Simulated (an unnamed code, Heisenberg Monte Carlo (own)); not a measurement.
# YMn2Si2: the spin model worked by hand

Task: from a short table of exchange couplings for YMn2Si2, derive the molecular field and what follows from it.

Main program and level: unnamed code; PBEsol; plane-wave spin-polarised DFT, collinear, PAW, exchange couplings from one run's states; PAW set soft_1.

The database entry behind the starting cell has ideal inner coordinates that were not refined, so it need not match the best structure at ambient conditions.

In doubt: couplings from runs with rigid moments are approximate, which bears on exchange couplings and what follows from them.

## (1) The structure

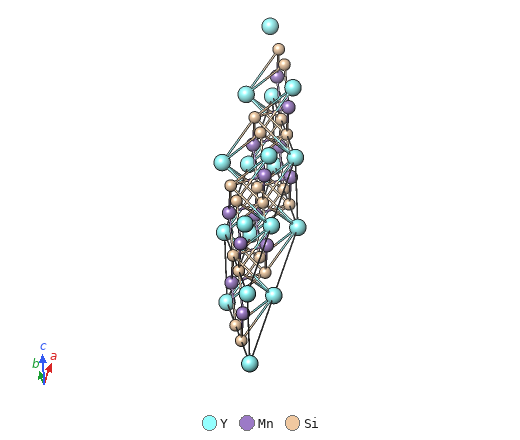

Start, viewed slightly off an axis; yttrium teal, manganese light purple, silicon light orange. 1×1×2 cells are drawn. Bonds to atoms that aren't drawn are left out. Some periodic images of atoms are drawn too.

## (2) What the run gave

input.yaml

```yaml
crystal:
  lattice:
    - [-3.924, 3.924, 10.457]
    - [0.0, 0.0, 10.457]
    - [0.0, 3.924, 0.0]
  atoms:
    - { symbol: "Y", position: [0.0, 0.0, 0.0] }
    - { symbol: "Y", position: [0.5, 0.0, 0.0] }
    - { symbol: Mn, position: [0.0, 0.25, 0.5], spin: 1.8 }
    - { symbol: Mn, position: [0.5, 0.25, 0.5], spin: -1.8 }
    - { symbol: Mn, position: [0.5, 0.75, 0.5], spin: 1.8 }
    - { symbol: Mn, position: [0.0, 0.75, 0.5], spin: -1.8 }
    - { symbol: Si, position: [0.0, 0.375, 0.0] }
    - { symbol: Si, position: [0.5, 0.375, 0.0] }
    - { symbol: Si, position: [0.0, 0.625, 0.0] }
    - { symbol: Si, position: [0.5, 0.625, 0.0] }
magnetization:
  spin_polarized: true
kpoints:
  mp_grid: { grid: [7, 14, 14] }
  band_path:
    path:
      - [0.0, 0.0, 0.0]
      - [0.5, 0.0, 0.5]
      - [0.0, 0.0, 0.5]
      - [0.0, 0.0, 0.0]
      - [0.5, 0.5, 0.0]
      - [1.0, 0.5, 0.5]
      - [0.5, 0.5, 0.5]
    npoints: 11
hamiltonian:
  xc: pbesol
  pseudopotentials: { kind: paw, paw: { folder: soft_1 }, xc_functional: pbe }
scf:
  occupations: { method: fermi_dirac, width: 0.1 }
  lower_state_search: "off"
output:
  write_bands: true
  eigenstates:
    nscf_kmesh: { grid: [7, 14, 14] }
    top_band: c98
    exchange_couplings: { magnetic: [{ species: Mn }] }
checkpoint:
  read: ground.run
```

The run is started by

```
> dft run input.yaml --threads 4 --pin off --max-ram 8192MiB --backend cpu --events-out ev --progress --plain --runs-dir out
```

Numbers of over 12 decimals in the logs are rounded to 6 here.

The program printed:

```text
[...]
k-point 0 ↑: bands = [... 45 lower, 12.1088, 12.1802, 12.2480, 12.2762, 12.2762, 13.1402, 13.7105, 13.7105, ... 11 higher]
  k-point 1 ↑: bands = [... 45 lower, 12.0986, 12.1325, 12.2036, 12.2992, 12.4927, 13.2190, 13.6845, 13.7651, ... 11 higher]
  k-point 2 ↑: bands = [... 45 lower, 11.8666, 12.0816, 12.2705, 12.4928, 12.5106, 13.2966, 13.5911, 13.6558, ... 11 higher]
  k-point 143 ↓: bands = [... 45 lower, 11.3989, 12.0799, 12.0799, 12.8060, 12.8060, 12.9544, 12.9544, 13.2693, ... 11 higher]
[key lines of the parts left out:]
SCF converged after 3 iterations
Magnetization: -0.0000 μB (49.0000 up, 49.0000 down)
Free energy (F): -25557.739728 eV
Fermi energy:    12.493348 eV
```

It took 3.8 min on 4 threads of Intel Xeon Platinum 8488C (Sapphire Rapids), shared host; peak memory 3.8 GiB; 15 min of CPU time.

No rotation is typed; constrained moments failed or did not fit here, and the run fell back to rigid ones.

This run about the antiferromagnetic state, at rigid moments, gave the couplings below. The convention is E = −Σ J_ij e_i·e_j over ordered pairs of unit vectors, so every pair counts twice and J > 0 favours parallel moments. The Mn atoms that carry the moments see the same couplings, so one of them stands for all; s is +1 for neighbours whose moment is parallel in this state and −1 for opposed ones.

| distance (Å) | neighbours z | s | J (meV) |
| --- | --- | --- | --- |
| 2.77 | 4 | +1 | 10 |
| 3.92 | 4 | +1 | 7.74 |
| 5.23 | 2 | -1 | -0.174 |
| 5.55 | 4 | +1 | -0.267 |
| 5.92 | 8 | -1 | 1.32 |
| 6.20 | 8 | +1 | 0.759 |
| 6.54 | 4 | -1 | -2.78 |
| 6.54 | 4 | -1 | -0.377 |
| 7.62 | 8 | -1 | -0.0766 |
| 7.85 | 4 | +1 | 0.0847 |
| 8.11 | 16 | -1 | -0.00539 |
| 8.32 | 4 | +1 | 0.422 |

Shells beyond 8.32 Å are left out: from this cut on the running sum stays, over the next shells, within 2.5 % of the sum out to 9.8 Å, so closeness to the program's value is partly built in; the exercise shows the formula.

## (3) Mean-field temperature

In mean field each spin sees h = 2 J₀ m along its own direction, with J₀ = Σ z s J (the 2 comes from counting each pair twice). For classical unit spins m = coth x − 1/x with x = h/k_BT, which is x/3 for small x, so order sets in at k_BT = 2 J₀/3.

| distance (Å) | z × s × J | term (meV) | running J₀ (meV) | 2 J₀/3k_B (K) |
| --- | --- | --- | --- | --- |
| 2.77 | 4 × (+1) × (10) | 40 | 40 | 309 |
| 3.92 | 4 × (+1) × (7.74) | 31.0 | 71.0 | 549 |
| 5.23 | 2 × (-1) × (-0.174) | 0.348 | 71.3 | 552 |
| 5.55 | 4 × (+1) × (-0.267) | -1.07 | 70.2 | 543 |
| 5.92 | 8 × (-1) × (1.32) | -10.6 | 59.7 | 462 |
| 6.20 | 8 × (+1) × (0.759) | 6.07 | 65.8 | 509 |
| 6.54 | 4 × (-1) × (-2.78) | 11.1 | 76.9 | 595 |
| 6.54 | 4 × (-1) × (-0.377) | 1.51 | 78.4 | 606 |
| 7.62 | 8 × (-1) × (-0.0766) | 0.613 | 79.0 | 611 |
| 7.85 | 4 × (+1) × (0.0847) | 0.339 | 79.3 | 614 |
| 8.11 | 16 × (-1) × (-0.00539) | 0.0862 | 79.4 | 614 |
| 8.32 | 4 × (+1) × (0.422) | 1.69 | 81.1 | 627 |

With k_B = 0.08617 meV/K: T = 2 × 81.11 / (3 × 0.08617) = 627 K. The program, summing all shells, gives 639 K.

## (4) A check against total energies

The energy of a collinear order is −Σ z s J a spin, with the signs s of that order. Summed by program over every pair out to 9.8 Å, against the free energies of self-consistent runs at a smearing of 0.1 eV (meV a magnetic atom, above «antiferro q=(1/2,1/2,1/2) +−+−»; q in fractions of the reciprocal vectors of the smallest cell):

| typed order | from the couplings | self-consistent | largest moment (μB) |
| --- | --- | --- | --- |
| ferro ++ | 7.64 | 10.2 | 1.79 |
| antiferro q=(0,1/2,0) +−+− | 90.0 | 88.8 | 1.83 |
| antiferro +− | 73.4 | 146 | 1.87 |
| antiferro q=(1/2,1/2,1/2) +−−+ | 125 | 159 | 1.85 |

## (5) What came out

```
J₀ from the table                     : 81.1 meV
mean-field temperature by hand        : 627 K
mean-field temperature of the program : 639 K
```

**Reading.** The table gives J₀ = 81.1 meV and a mean-field temperature of 627 K, 1.8 % from the program's value. Summed by distance, the neighbours at 2.77 Å support the order most, with 40 meV. The negative terms, 2 of 12, work against the order and lower J₀ by 11.6 meV together. The couplings miss the energies of the other orders by up to 50 %; leaving out the last 1 Å of pairs moves the sums by up to 2.59 meV. Fluctuations lower the estimate: 446 K by Tyablikov, 444 K by Monte Carlo (own code), smoothed heat-capacity peak and 477 K by its susceptibility peak, against 639 K in mean field.

What this leaves open: In sibling runs with other settings (strain; 6 of 6 at rigid moments) the mean-field temperature, where this order stays the lowest by its couplings, runs from 535 to 679 K; it is not, or not firmly, in 1 (isotropic strain +4 %). This exercise is set only for crystals whose listed pairs give the program's mean-field value within 4 %, so that agreement is no test of the method. Temperatures are for classical spins of fixed length. Couplings at rigid moments can miss size and sign. The cell is a database entry; whether it is the phase that this substance takes at low temperature was not checked, so the results belong to this structure alone. The program's own search for lower states was off in the run that this rests on.

[Logs and program files are shortened in this print: banners, set-up blocks, solver, clock and traceback lines can be left out without a mark of their own.]

[Logs are printed without paths, hosts, clocks, repeated set-up lines and the standing remarks that a program may print on its own settings, such as how far it seeks lower states.]

[Hosts, paths, dates, database ids (printed as entryN), source tags and the programs' standing remarks are cut or masked in the printed files.]

[Where a cell is said to come from a database of computed structures, the database is the Materials Project.]
